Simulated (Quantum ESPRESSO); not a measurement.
**Run report: GdBi, band-structure run (part 1 of 2)**

- system: GdBi (2 atoms in the cell)
- method: Kohn-Sham DFT of a periodic cell, PBEsol, SSSP 1.3 efficiency PBE, spin-polarised (Quantum ESPRESSO 7.5)

The structure derives from a Materials Project entry.

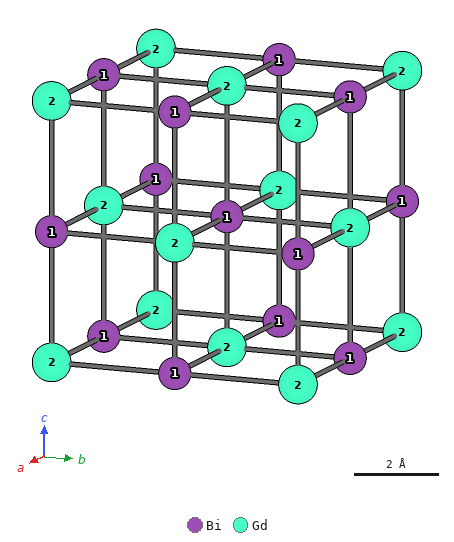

Fig. 1: The input geometry (ball-and-stick view of the cell 4 times as large as that of the calculation, set on its symmetry axes, seen slightly off an axis; atoms are numbered from 1 in the order of the input). An atom can appear more than once, as a periodic image. Near neighbours in the periodic cell (some may lie outside the picture): Bi has 6 Gd at 3.19 Å; Gd has 6 Bi at 3.19 Å.

**Input**
```
&CONTROL
  calculation = 'scf'
  prefix = 'pwscf'
  outdir = './tmp'
  pseudo_dir = './pseudo'
  tprnfor = .true.
  tstress = .true.
  disk_io = 'low'
/
&SYSTEM
  ibrav = 0
  nat = 2
  ntyp = 2
  ecutwfc = 55
  ecutrho = 440
  nbnd = 27
  input_dft = 'pbesol'
  occupations = 'smearing'
  smearing = 'fd'
  degauss = 0.00367493
  nspin = 2
  starting_magnetization(1) = 0
  starting_magnetization(2) = 0.3889
/
&ELECTRONS
  conv_thr = 4d-10
  electron_maxstep = 120
  mixing_beta = 0.3
/
ATOMIC_SPECIES
Bi   208.9804 Bi_pbe_v1.uspp.F.UPF
Gd   157.2500 Gd.paw.z_18.atompaw.wentzcovitch.v1.2.upf
CELL_PARAMETERS angstrom
   0.0000000000    3.1941487437    3.1941487437
   3.1941487437    0.0000000000    3.1941487437
   3.1941487437    3.1941487437    0.0000000000
ATOMIC_POSITIONS crystal
Bi     0.5000000000    0.5000000000    0.5000000000
Gd     0.0000000000    0.0000000000    0.0000000000
K_POINTS automatic
7 7 7 0 0 0
```

**File bands.in**
```
&CONTROL
  calculation = 'bands'
  prefix = 'pwscf'
  outdir = './tmp'
  pseudo_dir = './pseudo'
  disk_io = 'low'
  verbosity = 'high'
/
&SYSTEM
  ibrav = 0
  nat = 2
  ntyp = 2
  ecutwfc = 55
  ecutrho = 440
  nbnd = 27
  input_dft = 'pbesol'
  occupations = 'smearing'
  smearing = 'fd'
  degauss = 0.00367493
  nspin = 2
  starting_magnetization(1) = 0
  starting_magnetization(2) = 0.3889
/
&ELECTRONS
  conv_thr = 1d-08
  electron_maxstep = 120
  mixing_beta = 0.3
  diago_full_acc = .true.
  startingwfc = 'random'
/
ATOMIC_SPECIES
Bi   208.9804 Bi_pbe_v1.uspp.F.UPF
Gd   157.2500 Gd.paw.z_18.atompaw.wentzcovitch.v1.2.upf
CELL_PARAMETERS angstrom
   0.0000000000    3.1941487437    3.1941487437
   3.1941487437    0.0000000000    3.1941487437
   3.1941487437    3.1941487437    0.0000000000
ATOMIC_POSITIONS crystal
Bi     0.5000000000    0.5000000000    0.5000000000
Gd     0.0000000000    0.0000000000    0.0000000000
K_POINTS crystal
60
 0.0000000000  0.0000000000  0.0000000000 1
 0.0625000000  0.0000000000  0.0625000000 1
 0.1250000000  0.0000000000  0.1250000000 1
 0.1875000000  0.0000000000  0.1875000000 1
 0.2500000000  0.0000000000  0.2500000000 1
 0.3125000000  0.0000000000  0.3125000000 1
 0.3750000000  0.0000000000  0.3750000000 1
 0.4375000000  0.0000000000  0.4375000000 1
 0.5000000000  0.0000000000  0.5000000000 1
 0.5000000000  0.0625000000  0.5625000000 1
 0.5000000000  0.1250000000  0.6250000000 1
 0.5000000000  0.1875000000  0.6875000000 1
 0.5000000000  0.2500000000  0.7500000000 1
 0.4375000000  0.3125000000  0.7500000000 1
 0.3750000000  0.3750000000  0.7500000000 1
 0.3375000000  0.3375000000  0.6750000000 1
 0.3000000000  0.3000000000  0.6000000000 1
 0.2625000000  0.2625000000  0.5250000000 1
 0.2250000000  0.2250000000  0.4500000000 1
 0.1875000000  0.1875000000  0.3750000000 1
 0.1500000000  0.1500000000  0.3000000000 1
 0.1125000000  0.1125000000  0.2250000000 1
 0.0750000000  0.0750000000  0.1500000000 1
 0.0375000000  0.0375000000  0.0750000000 1
 0.0000000000  0.0000000000  0.0000000000 1
 0.0625000000  0.0625000000  0.0625000000 1
 0.1250000000  0.1250000000  0.1250000000 1
 0.1875000000  0.1875000000  0.1875000000 1
 0.2500000000  0.2500000000  0.2500000000 1
 0.3125000000  0.3125000000  0.3125000000 1
 0.3750000000  0.3750000000  0.3750000000 1
 0.4375000000  0.4375000000  0.4375000000 1
 0.5000000000  0.5000000000  0.5000000000 1
 0.5250000000  0.4500000000  0.5250000000 1
 0.5500000000  0.4000000000  0.5500000000 1
 0.5750000000  0.3500000000  0.5750000000 1
 0.6000000000  0.3000000000  0.6000000000 1
 0.6250000000  0.2500000000  0.6250000000 1
 0.5833333333  0.2500000000  0.6666666667 1
 0.5416666667  0.2500000000  0.7083333333 1
 0.5000000000  0.2500000000  0.7500000000 1
 0.5000000000  0.2857142857  0.7142857143 1
 0.5000000000  0.3214285714  0.6785714286 1
 0.5000000000  0.3571428571  0.6428571429 1
 0.5000000000  0.3928571429  0.6071428571 1
 0.5000000000  0.4285714286  0.5714285714 1
 0.5000000000  0.4642857143  0.5357142857 1
 0.5000000000  0.5000000000  0.5000000000 1
 0.4821428571  0.4821428571  0.5357142857 1
 0.4642857143  0.4642857143  0.5714285714 1
 0.4464285714  0.4464285714  0.6071428571 1
 0.4285714286  0.4285714286  0.6428571429 1
 0.4107142857  0.4107142857  0.6785714286 1
 0.3928571429  0.3928571429  0.7142857143 1
 0.3750000000  0.3750000000  0.7500000000 1
 0.6250000000  0.2500000000  0.6250000000 1
 0.5937500000  0.1875000000  0.5937500000 1
 0.5625000000  0.1250000000  0.5625000000 1
 0.5312500000  0.0625000000  0.5312500000 1
 0.5000000000  0.0000000000  0.5000000000 1
```

Run as:
```bash
OMP_NUM_THREADS=1 mpirun -n 2 pw.x -nk 2 -in pw.in > pw.out
OMP_NUM_THREADS=1 mpirun -n 2 pw.x -nk 2 -in bands.in > bands.out
```

**Output**
```
This program is part of the open-source Quantum ESPRESSO suite
     for quantum simulation of materials; please cite
         "P. Giannozzi et al., J. Phys.:Condens. Matter 21 395502 (2009);
         "P. Giannozzi et al., J. Phys.:Condens. Matter 29 465901 (2017);
         "P. Giannozzi et al., J. Chem. Phys. 152 154105 (2020);
          URL
     in publications or presentations arising from this work. More details at

     file Gd.paw.z_18.atompaw.wentzcovitch.v1.2.upf: wavefunction(s)  6S 0P 5D 0D 4F 0F renormalized

     IMPORTANT: XC functional enforced from input :
     Exchange-correlation= PBESOL
                           (   1   4  10   8   0   0   0)
     Any further DFT definition will be discarded
     Please, verify this is what you really want

     Message from routine setup:
     using ibrav=0 with symmetry is DISCOURAGED, use correct ibrav instead

     K-points division:     npool     =       2
     Subspace diagonalization in iterative solution of the eigenvalue problem:
     a serial algorithm will be used

     G-vector sticks info
     --------------------
     sticks:   dense  smooth     PW     G-vecs:    dense   smooth      PW
     Sum        2221    1111    313                68873    24309    3839

     Using Slab Decomposition

     bravais-lattice index     =            0
     lattice parameter (alat)  =       8.5363  a.u.
     unit-cell volume          =     439.8372 (a.u.)^3
     number of atoms/cell      =            2
     number of atomic types    =            2
     number of electrons       =        33.00
     number of Kohn-Sham states=           27
     kinetic-energy cutoff     =      55.0000  Ry
     charge density cutoff     =     440.0000  Ry
     scf convergence threshold =      4.0E-10
     mixing beta               =       0.3000
     number of iterations used =            8  plain     mixing
     Exchange-correlation= PBESOL
                           (   1   4  10   8   0   0   0)

     celldm(1)=   8.536287  celldm(2)=   0.000000  celldm(3)=   0.000000
     celldm(4)=   0.000000  celldm(5)=   0.000000  celldm(6)=   0.000000

     crystal axes: (cart. coord. in units of alat)
               a(1) = (   0.000000   0.707107   0.707107 )
               a(2) = (   0.707107   0.000000   0.707107 )
               a(3) = (   0.707107   0.707107   0.000000 )

     reciprocal axes: (cart. coord. in units 2 pi/alat)
               b(1) = ( -0.707107  0.707107  0.707107 )
               b(2) = (  0.707107 -0.707107  0.707107 )
               b(3) = (  0.707107  0.707107 -0.707107 )

     PseudoPot. # 1 for Bi read from file:
     Bi_pbe_v1.uspp.F.UPF
     Pseudo is Ultrasoft + core correction, Zval = 15.0
     Generated by new atomic code, or converted to UPF format
     Using radial grid of  899 points,  6 beta functions with:
                l(1) =   0
                l(2) =   0
                l(3) =   1
                l(4) =   1
                l(5) =   2
                l(6) =   2
     Q(r) pseudized with  6 coefficients,  rinner =    1.000   1.000   1.000
                                                       1.000   1.000

     PseudoPot. # 2 for Gd read from file:
     Gd.paw.z_18.atompaw.wentzcovitch.v1.2.upf
     Pseudo is Projector augmented-wave + core cor, Zval = 18.0
     Generated using ATOMPAW code
     Shape of augmentation charge: BESSEL
     Using radial grid of 1110 points,  8 beta functions with:
                l(1) =   0
                l(2) =   0
                l(3) =   1
                l(4) =   1
                l(5) =   2
                l(6) =   2
                l(7) =   3
                l(8) =   3
     Q(r) pseudized with 0 coefficients

     atomic species   valence    mass     pseudopotential
     Bi               15.00   208.98040     Bi( 1.00)
     Gd               18.00   157.25000     Gd( 1.00)

     Starting magnetic structure
     atomic species   magnetization
     Bi              0.000
     Gd              0.389

     48 Sym. Ops., with inversion, found

   Cartesian axes

     site n.     atom                  positions (alat units)
         1        Bi     tau(   1) = (   0.7071068   0.7071068   0.7071068  )
         2        Gd     tau(   2) = (   0.0000000   0.0000000   0.0000000  )

     number of k points=    20  Fermi-Dirac smearing, width (Ry)=  0.0037
                       cart. coord. in units 2pi/alat
        k(    1) = (   0.0000000   0.0000000   0.0000000), wk =   0.0029155
        k(    2) = (   0.1010153   0.1010153  -0.1010153), wk =   0.0233236
        k(    3) = (   0.2020305   0.2020305  -0.2020305), wk =   0.0233236
        k(    4) = (   0.3030458   0.3030458  -0.3030458), wk =   0.0233236
        k(    5) = (   0.2020305  -0.0000000   0.0000000), wk =   0.0174927
        k(    6) = (   0.3030458   0.1010153  -0.1010153), wk =   0.0699708
        k(    7) = (   0.4040610   0.2020305  -0.2020305), wk =   0.0699708
        k(    8) = (  -0.2020305  -0.4040610   0.4040610), wk =   0.0699708
        k(    9) = (  -0.1010153  -0.3030458   0.3030458), wk =   0.0699708
        k(   10) = (  -0.0000000  -0.2020305   0.2020305), wk =   0.0349854
        k(   11) = (   0.4040610  -0.0000000   0.0000000), wk =   0.0174927
        k(   12) = (   0.5050763   0.1010153  -0.1010153), wk =   0.0699708
        k(   13) = (  -0.1010153  -0.5050763   0.5050763), wk =   0.0699708
        k(   14) = (   0.0000000  -0.4040610   0.4040610), wk =   0.0349854
        k(   15) = (   0.6060915  -0.0000000   0.0000000), wk =   0.0174927
        k(   16) = (  -0.0000000  -0.6060915   0.6060915), wk =   0.0349854
        k(   17) = (   0.4040610   0.2020305   0.0000000), wk =   0.0699708
        k(   18) = (  -0.2020305  -0.4040610   0.6060915), wk =   0.1399417
        k(   19) = (  -0.1010153  -0.5050763   0.7071068), wk =   0.0699708
        k(   20) = (  -0.0000000  -0.4040610   0.6060915), wk =   0.0699708

     Dense  grid:    68873 G-vectors     FFT dimensions: (  60,  60,  60)

     Smooth grid:    24309 G-vectors     FFT dimensions: (  45,  45,  45)

     Check: negative core charge=   -0.000002
     Generating pointlists ...
     new r_m :   0.2917 (alat units)  2.4899 (a.u.) for type    1
     new r_m :   0.2917 (alat units)  2.4899 (a.u.) for type    2

     Initial potential from superposition of free atoms

     starting charge      31.9948, renormalised to      33.0000

     negative rho (up, down):  2.141E-02 2.157E-02
     Starting wfcs are   41 randomized atomic wfcs
     Checking if some PAW data can be deallocated...

     Self-consistent Calculation

     iteration #  1     ecut=    55.00 Ry     beta= 0.30
     Davidson diagonalization with overlap
     ethr =  1.00E-02,  avg # of iterations =  5.5

     negative rho (up, down):  2.153E-02 2.184E-02

     total energy              =    -861.01628847 Ry
     estimated scf accuracy    <       1.00672600 Ry

     total magnetization       =     6.98 Bohr mag/cell
     absolute magnetization    =     7.25 Bohr mag/cell

     iteration #  2     ecut=    55.00 Ry     beta= 0.30
     Davidson diagonalization with overlap
     ethr =  3.05E-03,  avg # of iterations =  2.0

     negative rho (up, down):  2.142E-02 2.161E-02

     total energy              =    -860.46264976 Ry
     estimated scf accuracy    <       3.34855700 Ry

     total magnetization       =     5.20 Bohr mag/cell
     absolute magnetization    =     5.20 Bohr mag/cell

     iteration #  3     ecut=    55.00 Ry     beta= 0.30
     Davidson diagonalization with overlap
     ethr =  3.05E-03,  avg # of iterations =  2.1

     negative rho (up, down):  2.193E-02 2.215E-02

     total energy              =    -861.34570450 Ry
     estimated scf accuracy    <       0.50329553 Ry

     total magnetization       =     7.02 Bohr mag/cell
     absolute magnetization    =     7.26 Bohr mag/cell

     iteration #  4     ecut=    55.00 Ry     beta= 0.30
     Davidson diagonalization with overlap
     ethr =  1.53E-03,  avg # of iterations =  1.0

     negative rho (up, down):  2.274E-02 2.298E-02

     total energy              =    -861.31289362 Ry
     estimated scf accuracy    <       0.24946659 Ry

     total magnetization       =     7.02 Bohr mag/cell
     absolute magnetization    =     7.23 Bohr mag/cell

     iteration #  5     ecut=    55.00 Ry     beta= 0.30
     Davidson diagonalization with overlap
     ethr =  7.56E-04,  avg # of iterations =  1.2

     negative rho (up, down):  2.273E-02 2.297E-02

     total energy              =    -861.33056424 Ry
     estimated scf accuracy    <       0.04732236 Ry

     total magnetization       =     7.02 Bohr mag/cell
     absolute magnetization    =     7.18 Bohr mag/cell

     iteration #  6     ecut=    55.00 Ry     beta= 0.30
     Davidson diagonalization with overlap
     ethr =  1.43E-04,  avg # of iterations =  1.4

     negative rho (up, down):  2.283E-02 2.305E-02

     total energy              =    -861.33046768 Ry
     estimated scf accuracy    <       0.04969238 Ry

     total magnetization       =     7.02 Bohr mag/cell
     absolute magnetization    =     7.19 Bohr mag/cell

     iteration #  7     ecut=    55.00 Ry     beta= 0.30
     Davidson diagonalization with overlap
     ethr =  1.43E-04,  avg # of iterations =  1.0

     negative rho (up, down):  2.327E-02 2.333E-02

     total energy              =    -861.34121514 Ry
     estimated scf accuracy    <       0.03705564 Ry

     total magnetization       =     7.01 Bohr mag/cell
     absolute magnetization    =     7.18 Bohr mag/cell

     iteration #  8     ecut=    55.00 Ry     beta= 0.30
     Davidson diagonalization with overlap
     ethr =  1.12E-04,  avg # of iterations =  1.8

     negative rho (up, down):  2.327E-02 2.333E-02

     total energy              =    -861.34363719 Ry
     estimated scf accuracy    <       0.02526125 Ry

     total magnetization       =     7.01 Bohr mag/cell
     absolute magnetization    =     7.19 Bohr mag/cell

     iteration #  9     ecut=    55.00 Ry     beta= 0.30
     Davidson diagonalization with overlap
     ethr =  7.65E-05,  avg # of iterations =  1.4

     negative rho (up, down):  2.337E-02 2.342E-02

     total energy              =    -861.33829766 Ry
     estimated scf accuracy    <       0.02622347 Ry

     total magnetization       =     7.01 Bohr mag/cell
     absolute magnetization    =     7.19 Bohr mag/cell

     iteration # 10     ecut=    55.00 Ry     beta= 0.30
     Davidson diagonalization with overlap
     ethr =  7.65E-05,  avg # of iterations =  1.0

     negative rho (up, down):  2.354E-02 2.358E-02

     total energy              =    -861.31883801 Ry
     estimated scf accuracy    <       0.01709355 Ry

     total magnetization       =     7.01 Bohr mag/cell
     absolute magnetization    =     7.18 Bohr mag/cell

     iteration # 11     ecut=    55.00 Ry     beta= 0.30
     Davidson diagonalization with overlap
     ethr =  5.18E-05,  avg # of iterations =  2.6

     negative rho (up, down):  2.338E-02 2.345E-02

     total energy              =    -861.32558975 Ry
     estimated scf accuracy    <       0.00835710 Ry

     total magnetization       =     6.99 Bohr mag/cell
     absolute magnetization    =     7.11 Bohr mag/cell

     iteration # 12     ecut=    55.00 Ry     beta= 0.30
     Davidson diagonalization with overlap
     ethr =  2.53E-05,  avg # of iterations =  1.1

     negative rho (up, down):  2.289E-02 2.303E-02

     total energy              =    -861.32471763 Ry
     estimated scf accuracy    <       0.00433235 Ry

     total magnetization       =     6.99 Bohr mag/cell
     absolute magnetization    =     7.12 Bohr mag/cell

     iteration # 13     ecut=    55.00 Ry     beta= 0.30
     Davidson diagonalization with overlap
     ethr =  1.31E-05,  avg # of iterations =  2.2

     negative rho (up, down):  2.284E-02 2.299E-02

     total energy              =    -861.32484620 Ry
     estimated scf accuracy    <       0.00136575 Ry

     total magnetization       =     7.00 Bohr mag/cell
     absolute magnetization    =     7.14 Bohr mag/cell

     iteration # 14     ecut=    55.00 Ry     beta= 0.30
     Davidson diagonalization with overlap
     ethr =  4.14E-06,  avg # of iterations =  2.2

     negative rho (up, down):  2.281E-02 2.307E-02

     total energy              =    -861.32263598 Ry
     estimated scf accuracy    <       0.00099476 Ry

     total magnetization       =     7.00 Bohr mag/cell
     absolute magnetization    =     7.13 Bohr mag/cell

     iteration # 15     ecut=    55.00 Ry     beta= 0.30
     Davidson diagonalization with overlap
     ethr =  3.01E-06,  avg # of iterations =  3.2

     negative rho (up, down):  2.209E-02 2.243E-02

     total energy              =    -861.31873715 Ry
     estimated scf accuracy    <       0.01848018 Ry

     total magnetization       =     6.90 Bohr mag/cell
     absolute magnetization    =     6.99 Bohr mag/cell

     iteration # 16     ecut=    55.00 Ry     beta= 0.30
     Davidson diagonalization with overlap
     ethr =  3.01E-06,  avg # of iterations =  3.5

     negative rho (up, down):  2.236E-02 2.266E-02

     total energy              =    -861.32372141 Ry
     estimated scf accuracy    <       0.00249975 Ry

     total magnetization       =     6.99 Bohr mag/cell
     absolute magnetization    =     7.12 Bohr mag/cell

     iteration # 17     ecut=    55.00 Ry     beta= 0.30
     Davidson diagonalization with overlap
     ethr =  3.01E-06,  avg # of iterations =  1.8

     negative rho (up, down):  2.266E-02 2.291E-02

     total energy              =    -861.32381383 Ry
     estimated scf accuracy    <       0.00024573 Ry

     total magnetization       =     6.99 Bohr mag/cell
     absolute magnetization    =     7.10 Bohr mag/cell

     iteration # 18     ecut=    55.00 Ry     beta= 0.30
     Davidson diagonalization with overlap
     ethr =  7.45E-07,  avg # of iterations =  2.5

     negative rho (up, down):  2.268E-02 2.291E-02

     total energy              =    -861.32388897 Ry
     estimated scf accuracy    <       0.00025013 Ry

     total magnetization       =     6.99 Bohr mag/cell
     absolute magnetization    =     7.09 Bohr mag/cell

     iteration # 19     ecut=    55.00 Ry     beta= 0.30
     Davidson diagonalization with overlap
     ethr =  7.45E-07,  avg # of iterations =  1.0

     negative rho (up, down):  2.268E-02 2.291E-02

     total energy              =    -861.32390010 Ry
     estimated scf accuracy    <       0.00003511 Ry

     total magnetization       =     6.99 Bohr mag/cell
     absolute magnetization    =     7.10 Bohr mag/cell

     iteration # 20     ecut=    55.00 Ry     beta= 0.30
     Davidson diagonalization with overlap
     ethr =  1.06E-07,  avg # of iterations =  1.0

     negative rho (up, down):  2.268E-02 2.291E-02

     total energy              =    -861.32389777 Ry
     estimated scf accuracy    <       0.00001415 Ry
```

Cost: the PBEsol band structure behind this (2 atoms in its input) took 3.3 min of wall time on 2 MPI ranks of Intel Xeon 6975P-C (Granite Rapids). The host was shared with other jobs.
